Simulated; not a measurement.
## MnAs: single-point calculation

The run: single-point calculation of MnAs (P6₃/mmc, 8 atoms in the cell). Method and program: DFT PBE, scalar-relativistic, plane waves, PAW, spin-polarised.

The structure derives from an entry of the Crystallography Open Database. It belongs to a series of runs on one base structure; here: ferromagnetic, doubled cell. Figures and captions count atoms from 1; the log counts them from 0 in places.

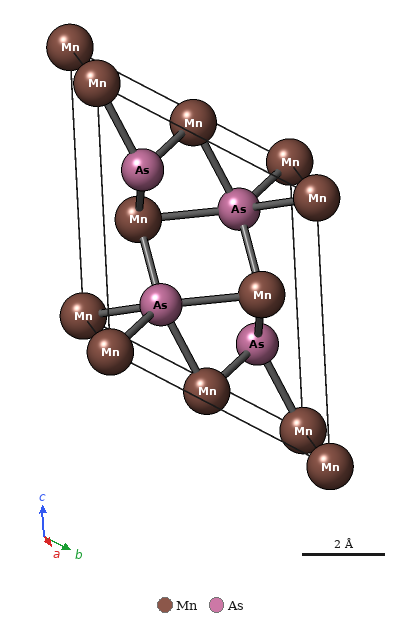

**Figure 1.** The structure (ball-and-stick view of the reduced cell, seen slightly off an axis). An atom can appear more than once, as a periodic image. Near neighbours in the periodic cell (some may lie outside the picture): Mn has 6 As at 2.51 Å; As has 6 Mn at 2.51 Å.

Input:
```yaml
crystal:
  lattice:
    - [3.6484258572, 0.0, 0.0]
    - [-1.8242129286, 3.1596294762, 5.4961651978]
    - [0.0, 0.0, 10.9923303955]
  atoms:
    - { symbol: Mn, position: [0.0, 1.0, 0.0], spin: 3.5 }
    - { symbol: Mn, position: [0.0, 0.0, 0.25], spin: 3.5 }
    - { symbol: As, position: [0.3333333333, 0.6666666667, 0.7916666667] }
    - { symbol: As, position: [0.6666666667, 0.3333333333, 0.2083333333] }
    - { symbol: Mn, position: [0.0, 1.0, 0.5], spin: 3.5 }
    - { symbol: Mn, position: [0.0, 0.0, 0.75], spin: 3.5 }
    - { symbol: As, position: [0.3333333333, 0.6666666667, 0.2916666667] }
    - { symbol: As, position: [0.6666666667, 0.3333333333, 0.7083333333] }
basis:
  ecutwfc: 420
  ecutrho_ratio: 4
kpoints:
  mp_grid: { grid: [10, 10, 10] }
hamiltonian:
  xc: pbe
scf:
  occupations: { method: gaussian, width: 0.05 }
output:
  forces: true
  stress: true
  eigenvalues: true
  populations: true
magnetization:
  spin_polarized: true
```

Run as:
```bash
dft run input.yaml --threads 4 --pin off --max-ram 7168MiB --backend cpu --events-out ev --progress --plain --runs-dir out
```

Log:
```
Engine: dft, aarch64-unknown-linux-gnu
Pseudopotentials: kind: paw
Pseudopotential: Mn, paw, valence charge 15, recommended cutoff 420 eV (normal), Mn.paw
Pseudopotential: As, paw, valence charge 15, recommended cutoff 420 eV (normal), As.paw
Functional definition: PBE
  parameter kappa = 0.804
  parameter beta = 0.06672455060314922
  exchange = pbe_x(kappa = kappa, mu = beta*pi^2/3)
  correlation = pbe_c(beta = beta)
Crystal: 8 atoms, lattice volume = 126.716 Å³
Basis set: ecut = 420 eV, 2435 PW (Γ), exchange–correlation on 50×90×150 points (8 copies of the dense FFT grid, shifted against one another)
Bands: 81, of which v1, the nominal top of the filled ones, is band 60 counted from 1 (59 counted from 0)
Symmetry: 16 space group operations
Space group: P63/mmc (ITA 194), of the structure as read, at distance tolerance 5.0e-5 Å
Magnetic group: BNS 194.263 (UNI 1493), of the structure as read, at distance tolerance 5.0e-5 Å
k-points: 171 of 1000
Non-local potential: Mn, projectors of the file, l = 0: 3, l = 1: 2, l = 2: 3, l = 3: 1
Non-local potential: As, projectors of the file, l = 0: 2, l = 1: 2, l = 2: 3, l = 3: 1
PAW form: soft (Blöchl's): semilocal exchange-correlation on the pseudo side does not see the compensation charge
PAW one-centre angular grid: Mn, 590 points (default); XC on 64 Gauss nodes
PAW one-centre angular grid: As, 590 points (default); XC on 64 Gauss nodes
Initial density: superposition of atomic densities (chi_scale 0.1, normalization cell)
Starting moments: Σ|m| = 14 μB on 4 of 8 sites
Initial wavefunctions: pseudopotential atomic-orbital guess
Functional: x = pbe(κ = 0.804, μ = 0.2195149727645171), c = pbe(β = 0.06672455060314922)
iter 1 solved again at ethr=1.21e-3 eV; its pass at ethr=3.10e-3 eV (dr2=1.45e0 eV) is discarded
SCF iter   1: F=—  HF=-35019.520529 eV  |F-HF|=—  |Δ(HF+E_count)|=         —  Δρ=3.35e-2 (↑3.35e-2 ↓2.04e-2)  dr2=1.47e0  dr2_m=4.54e-1  M=11.927 μB ∫|m|=12.909 μB  β_m=0.30  ethr=1.21e-3  ⟨swp⟩=1.6  Hψ=120437  notcnv=0
Mixer restart at iter 1: flushing history
preconditioner: auto → Kerker (q_TF=auto, 2.704 Å⁻¹)  [metal: Δε(μ)=0.000 eV  Ē_g=8.410 eV  σ=0.050 eV  W_gap=0.00  n_scr=46 (ndim 8)  ℏωp=22.9 eV  f_vac=0.000  D(μ)=5.32/eV (n_scr^D=46)]
spin=Collinear: Kerker preconditioning applied to the charge; magnetization (m = ρ↑ − ρ↓) channel mixes plain (no charge-response kernel on spin).
SCF iter   2: F=—  HF=-35019.330595 eV  |F-HF|=—  |Δ(HF+E_count)|=   1.90e-1  Δρ=1.67e-2 (↑1.46e-2 ↓1.67e-2)  dr2=5.75e-1  dr2_m=1.34e-1  M=12.004 μB ∫|m|=13.160 μB  β_m=0.39  ethr=1.21e-3  ⟨swp⟩=2.0  Hψ=36492  notcnv=0
SCF iter   3: F=—  HF=-35020.396705 eV  |F-HF|=—  |Δ(HF+E_count)|=    1.07e0  Δρ=1.53e-2 (↑1.02e-2 ↓1.53e-2)  dr2=6.61e-1  dr2_m=6.87e-2  M=11.803 μB ∫|m|=13.072 μB  β_m=0.59  ethr=4.79e-4  ⟨swp⟩=2.0  Hψ=35537  notcnv=0  defer=1638
SCF iter   4: F=—  HF=-35021.656064 eV  |F-HF|=—  |Δ(HF+E_count)|=    1.26e0  Δρ=8.04e-3 (↑4.45e-3 ↓8.04e-3)  dr2=2.89e-1  dr2_m=1.47e-2  M=11.444 μB ∫|m|=12.792 μB  β_m=0.85  ethr=4.79e-4  ⟨swp⟩=3.0  Hψ=44623  notcnv=0  defer=2915
SCF iter   5: F=—  HF=-35021.672553 eV  |F-HF|=—  |Δ(HF+E_count)|=         —  Δρ=2.01e-3 (↑2.01e-3 ↓1.38e-3)  dr2=1.27e-2  dr2_m=5.01e-4  M=11.277 μB ∫|m|=12.636 μB  β_m=0.85  ethr=2.41e-4  ⟨swp⟩=2.5  Hψ=41810  notcnv=0  defer=3138
Mixer restart at iter 5: flushing history
SCF iter   6: F=—  HF=-35021.682138 eV  |F-HF|=—  |Δ(HF+E_count)|=   9.58e-3  Δρ=1.47e-3 (↑1.05e-3 ↓1.47e-3)  dr2=6.70e-3  dr2_m=1.13e-4  M=11.310 μB ∫|m|=12.661 μB  β_m=0.92  ethr=1.06e-5  ⟨swp⟩=2.1  Hψ=33619  notcnv=0  defer=3136
SCF iter   7: F=—  HF=-35021.686422 eV  |F-HF|=—  |Δ(HF+E_count)|=   4.28e-3  Δρ=1.46e-3 (↑1.46e-3 ↓8.05e-4)  dr2=1.22e-3  dr2_m=1.25e-3  M=11.358 μB ∫|m|=12.714 μB  β_m=0.96  ethr=5.58e-6  ⟨swp⟩=2.0  Hψ=50836  notcnv=0  defer=3138
SCF iter   8: F=—  HF=-35021.686136 eV  |F-HF|=—  |Δ(HF+E_count)|=   2.86e-4  Δρ=6.22e-4 (↑6.22e-4 ↓4.46e-4)  dr2=1.35e-3  dr2_m=1.11e-5  M=11.351 μB ∫|m|=12.704 μB  β_m=0.90  ethr=1.01e-6  ⟨swp⟩=2.0  Hψ=50871  notcnv=0  defer=3138
SCF iter   9: F=—  HF=-35021.685940 eV  |F-HF|=—  |Δ(HF+E_count)|=   1.96e-4  Δρ=1.02e-4 (↑7.59e-5 ↓1.02e-4)  dr2=4.98e-5  dr2_m=2.18e-6  M=11.359 μB ∫|m|=12.716 μB  β_m=0.95  ethr=1.01e-6  ⟨swp⟩=2.0  Hψ=34295  notcnv=0  defer=3138
SCF iter  10: F=—  HF=-35021.685959 eV  |F-HF|=—  |Δ(HF+E_count)|=   1.85e-5  Δρ=7.47e-5 (↑4.65e-5 ↓7.47e-5)  dr2=2.30e-5  dr2_m=5.32e-7  M=11.358 μB ∫|m|=12.716 μB  β_m=0.82  ethr=4.15e-8  ⟨swp⟩=2.0  Hψ=39938  notcnv=0  defer=3138
SCF iter  11: F=—  HF=-35021.685951 eV  |F-HF|=—  |Δ(HF+E_count)|=   7.90e-6  Δρ=2.02e-5 (↑1.37e-5 ↓2.02e-5)  dr2=1.52e-6  dr2_m=1.80e-8  M=11.357 μB ∫|m|=12.714 μB  β_m=0.91  ethr=1.92e-8  ⟨swp⟩=2.0  Hψ=42649  notcnv=0  defer=3138
SCF iter  12: F=—  HF=-35021.685951 eV  |F-HF|=—  |Δ(HF+E_count)|=   3.07e-7  Δρ=4.40e-6 (↑4.40e-6 ↓3.14e-6)  dr2=7.69e-8  dr2_m=1.45e-9  M=11.356 μB ∫|m|=12.713 μB  β_m=0.95  ethr=1.26e-9  ⟨swp⟩=3.0  Hψ=45651  notcnv=0  defer=3138
SCF iter  13: F=-35021.685951 eV  HF=-35021.685951 eV  |F-HF|=2.94e-8  |Δ(HF+E_count)|=   8.88e-9  Δρ=3.41e-6 (↑1.66e-6 ↓3.41e-6)  dr2=3.55e-8  dr2_m=1.15e-9  M=11.356 μB ∫|m|=12.713 μB  ethr=6.41e-11  ⟨swp⟩=7.2  Hψ=111289  notcnv=0
SCF 1 converged in 13 iterations: F = -35021.685951 eV  dr2 = 3.55e-8
  greatest PAW one-centre occupation: 1.001 electrons in one spin orbital (limit 2), on the Mn atom at site 4 (counted from 0), in its partial waves of l = 1
```

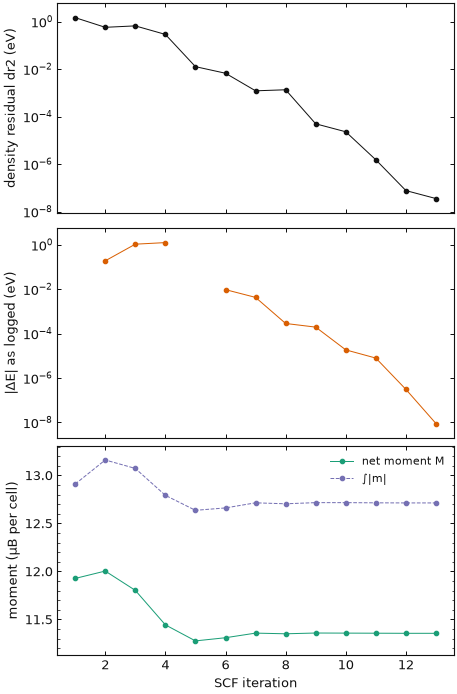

**Figure 2.** Convergence of the self-consistent field: density residual dr2, size of the energy change and magnetic moment against the SCF iteration. The residual falls almost steadily, with no more than small rises. The net moment goes from 11.9 to 11.4 μB per cell.

```
SCF converged after 13 iterations
Magnetization: 11.3562 μB (65.6781 up, 54.3219 down)
Absolute magnetization: 12.7040 μB (∫|ρ↑−ρ↓|, with the PAW one-centre terms)
Spin contamination: 0.3936 ħ² per cell (⟨S²⟩ above its minimum at these occupations)
Per-site moments (μB) at R_I (Å): [(2.8400602103837045, 1.0374184934601915), (2.8400602103837045, 1.0374184934601915), (-0.10669005164364918, 1.037418493460192), (-0.10669005164364925, 1.0374184934601915), (2.8400602103837054, 1.0374184934601918), (2.8400602103837036, 1.0374184934601915), (-0.10669005164364921, 1.0374184934601915), (-0.1066900516436493, 1.0374184934601915)]
Free energy (F): -35021.685951 eV
Harris-Foulkes:  -35021.685951 eV  (|F-HF|=2.94e-8)
Internal energy: -35021.678707 eV  (E = F + TS)
E sigma→0 (E₀):  -35021.682329 eV
Entropy (-TS):   -0.007244 eV (-0.906 meV/atom)
Fermi energy:    14.446117 eV
--- Per-component energies (eV) ---
  E_band       = -1698.455713
  E_kinetic    = 1636.987029
  E_local      = -13757.930264  (includes V_loc(G=0)·N_el)
  E_nonlocal   = -1699.423758
  E_hartree    = 6655.328025
  E_xc         = -772.603160
  E_vxc        = -900.853452  (∫ρ·V_xc dr)
  E_paw        = -12554.374298  (= ΣΔE_a)
  E_vpaw       = -287.908918  (= ΣTr[D̂ρ^β])
  E_aug_tail   = -0.000007  (compensation charges beyond the density's cutoff)
  E_ewald      = -14529.662274
  E_smearing   = -0.007244  (= −TS)
  E_closure    = -0.000000  (closes the sum)
  Σ components = -35021.685951   (vs F -35021.685951, Δ=0.00e0)
--- Forces (eV/Å), atoms counted from 1 ---
  atom   1  Mn     0.00000000    -0.00000000     0.00000000
  atom   2  Mn     0.00000000     0.00000000     0.00000000
  atom   3  As    -0.00000000    -0.00160842    -0.00000000
  atom   4  As     0.00000000     0.00160842     0.00000000
  atom   5  Mn     0.00000000    -0.00000000     0.00000000
  atom   6  Mn     0.00000000     0.00000000     0.00000000
  atom   7  As    -0.00000000    -0.00160842    -0.00000000
  atom   8  As     0.00000000     0.00160842     0.00000000
  max |Σ_I F_I| component: 2.17e-19 eV/Å
--- Stress (GPa, compression-positive) ---
        0.535690       0.000000       0.000000
        0.000000       0.551800       0.000000
        0.000000       0.000000       0.469696
  P = ⅓ Tr σ = 0.5191 GPa (5.191 kbar)
--- Band table (eV; the first three rows and the last of 342) ---
  k-point 0 ↑: bands = ["-66.4282", "-66.4208", "-66.4208", "-66.4142", "-35.2756", "-35.2756", "-35.2746", "-35.2743", "-35.2692", "-35.2692", "-35.2601", "-35.2599", "-35.0889", "-35.0161", "-35.0161", "-34.9448", "-21.3565", "-21.3564", "-21.3539", "-21.3539", "-21.3523", "-21.3523", "-21.3478", "-21.3477", "-21.3431", "-21.3419", "-21.3405", "-21.3405", "-21.3375", "-21.3375", "-21.3357", "-21.3357", "-21.3355", "-21.3355", "-21.3324", "-21.3324", "0.8176", "3.3224", "3.3224", "3.7199", "7.6822", "8.1302", "8.1302", "10.1011", "10.1014", "10.8061", "10.8061", "10.9413", "10.9413", "10.9577", "11.5338", "11.5339", "11.8288", "11.8292", "12.0497", "12.0497", "12.3311", "12.3311", "12.6803", "12.6803", "12.8703", "12.8704", "14.4088", "15.0465", "15.0467", "15.1039", "15.1039", "16.1674", "16.1674", "16.2410", "17.6709", "17.6712", "18.3338", "18.9445", "18.9445", "20.3565", "21.3164", "21.3164", "21.3927", "21.3928", "24.8308"]
  k-point 1 ↑: bands = ["-66.4282", "-66.4219", "-66.4197", "-66.4143", "-35.2766", "-35.2747", "-35.2742", "-35.2742", "-35.2703", "-35.2681", "-35.2604", "-35.2600", "-35.0880", "-35.0273", "-35.0050", "-34.9457", "-21.3564", "-21.3562", "-21.3543", "-21.3534", "-21.3527", "-21.3518", "-21.3479", "-21.3479", "-21.3430", "-21.3419", "-21.3408", "-21.3403", "-21.3374", "-21.3374", "-21.3357", "-21.3356", "-21.3356", "-21.3354", "-21.3325", "-21.3325", "0.8611", "3.2227", "3.3180", "3.6872", "7.7713", "8.1034", "8.3169", "10.1021", "10.1191", "10.7013", "10.9012", "10.9288", "10.9559", "11.0092", "11.5069", "11.5211", "11.7821", "11.8300", "11.9015", "12.1116", "12.2934", "12.3344", "12.7139", "12.7967", "12.8319", "12.8470", "14.3824", "14.8389", "14.8738", "15.0298", "15.4572", "15.8074", "16.2224", "16.3707", "17.2879", "17.6478", "18.6542", "18.7934", "19.3037", "20.6122", "21.3420", "21.3553", "21.5369", "21.5851", "24.1015"]
  k-point 2 ↑: bands = ["-66.4279", "-66.4230", "-66.4187", "-66.4145", "-35.2772", "-35.2751", "-35.2741", "-35.2724", "-35.2712", "-35.2668", "-35.2612", "-35.2604", "-35.0853", "-35.0383", "-34.9941", "-34.9483", "-21.3562", "-21.3558", "-21.3545", "-21.3532", "-21.3529", "-21.3513", "-21.3485", "-21.3482", "-21.3428", "-21.3419", "-21.3411", "-21.3403", "-21.3371", "-21.3370", "-21.3358", "-21.3357", "-21.3355", "-21.3354", "-21.3329", "-21.3327", "0.9901", "2.9652", "3.2978", "3.6026", "8.0140", "8.2502", "8.6039", "10.1089", "10.1698", "10.6190", "10.8830", "10.9454", "11.0540", "11.0879", "11.4017", "11.4800", "11.6605", "11.7057", "11.8421", "12.1160", "12.2306", "12.3125", "12.7239", "12.7803", "12.8543", "13.0485", "14.3031", "14.4909", "14.6726", "14.9751", "15.3337", "15.8732", "16.1621", "16.4684", "16.7898", "17.5905", "18.5820", "19.4098", "19.5575", "21.2381", "21.3691", "21.4784", "21.9306", "22.2583", "22.9770"]
  k-point 170 ↓: bands = ["-63.2953", "-63.2888", "-63.2864", "-63.2799", "-32.1584", "-32.1494", "-32.1452", "-32.1418", "-32.1391", "-32.1380", "-32.1354", "-32.1313", "-32.1282", "-32.0911", "-32.0656", "-31.9976", "-21.3758", "-21.3726", "-21.3723", "-21.3713", "-21.3711", "-21.3705", "-21.3701", "-21.3661", "-21.3647", "-21.3646", "-21.3629", "-21.3628", "-21.3580", "-21.3574", "-21.3571", "-21.3560", "-21.3560", "-21.3555", "-21.3553", "-21.3545", "2.7775", "3.1594", "3.3026", "3.6641", "9.0044", "9.0189", "9.0451", "9.7936", "10.4763", "10.5327", "10.5336", "10.7914", "11.7421", "11.7590", "12.0757", "12.1473", "13.9163", "14.4515", "14.5170", "15.0681", "15.1063", "15.1203", "15.2262", "15.2600", "15.3079", "15.3941", "15.4013", "15.7435", "15.9900", "16.0768", "16.2189", "16.8460", "17.2210", "17.2474", "18.0042", "18.4187", "19.6038", "20.9769", "21.5635", "22.5212", "22.7586", "22.8186", "22.8449", "23.6591", "23.8232"]
--- Löwdin populations: 8 sites ---
  site symbol       q [e]    m [muB]
     0     Mn     14.3737     3.0269
     1     Mn     14.3737     3.0269
     2     As     15.4703    -0.1893
     3     As     15.4703    -0.1893
     4     Mn     14.3737     3.0269
     5     Mn     14.3737     3.0269
     6     As     15.4703    -0.1893
     7     As     15.4703    -0.1893
  spilling = 0.005201 (of n_electrons = 120.000000)
```

File populations.tsv:
```
# site	symbol	l	j	q_up	q_dn
# orbitals = lowdin
# n_electrons = 120.000000
# spilling = 0.005201
0	Mn	0_3S	-	0.999182	0.999290
0	Mn	0_4S	-	0.274022	0.232504
0	Mn	1_3P	-	2.997621	2.997479
0	Mn	2_3D	-	4.429473	1.444092
1	Mn	0_3S	-	0.999182	0.999290
1	Mn	0_4S	-	0.274022	0.232504
1	Mn	1_3P	-	2.997621	2.997479
1	Mn	2_3D	-	4.429473	1.444092
2	As	0_4S	-	0.864021	0.845376
2	As	1_4P	-	1.777069	1.985430
2	As	2_3D	-	4.999408	4.999013
3	As	0_4S	-	0.864021	0.845376
3	As	1_4P	-	1.777069	1.985430
3	As	2_3D	-	4.999408	4.999013
4	Mn	0_3S	-	0.999182	0.999290
4	Mn	0_4S	-	0.274022	0.232504
4	Mn	1_3P	-	2.997621	2.997479
4	Mn	2_3D	-	4.429473	1.444092
5	Mn	0_3S	-	0.999182	0.999290
5	Mn	0_4S	-	0.274022	0.232504
5	Mn	1_3P	-	2.997621	2.997479
5	Mn	2_3D	-	4.429473	1.444092
6	As	0_4S	-	0.864021	0.845376
6	As	1_4P	-	1.777069	1.985430
6	As	2_3D	-	4.999408	4.999013
7	As	0_4S	-	0.864021	0.845376
7	As	1_4P	-	1.777069	1.985430
7	As	2_3D	-	4.999408	4.999013
```

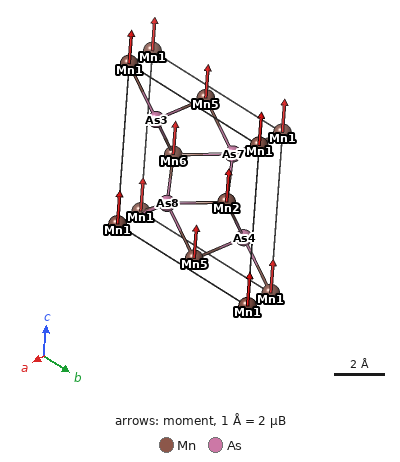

**Figure 3.** Magnetic moments of the sites as red arrows (ball-and-stick view of the reduced cell, seen slightly off an axis; atoms are numbered from 1 in the order of the input); small moments hardly show. The run is collinear, so the axis drawn is arbitrary. Site moments: all 4 Mn atoms (2.84 μB); all 4 As atoms (−0.11 μB). They are counted near the atoms and needn't add up to the moment of the cell.

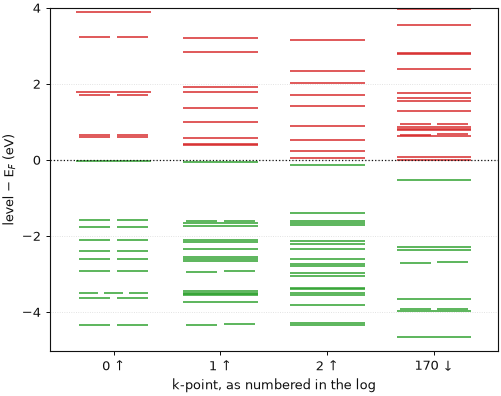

**Figure 4.** Kohn–Sham levels near the Fermi level (dotted) at the few k-points that the log prints; levels within 0.02 eV of each other stand side by side. The system is metallic on the full mesh.

Results in brief:

| quantity | value |
| --- | --- |
| outcome | converged |
| space group (tolerance 0.01 Å) | P6₃/mmc (194) |
| electrons treated | 120 |
| free energy | −35021.6860 eV |
| Fermi energy | 14.446 eV |
| gap on the k-point mesh | none (metallic) |
| net moment of the cell | 11.36 μB |
| integrated absolute moment | 12.70 μB |
| pressure | 0.52 GPa |
| largest force (length of the vector) | 0.002 eV/Å |
| hardware | 4 threads of Arm Neoverse V2, 24 GiB of memory available, shared host |
| wall time | 1.7 min (CPU time 6.6 min) |
| peak memory | 2.4 GiB |
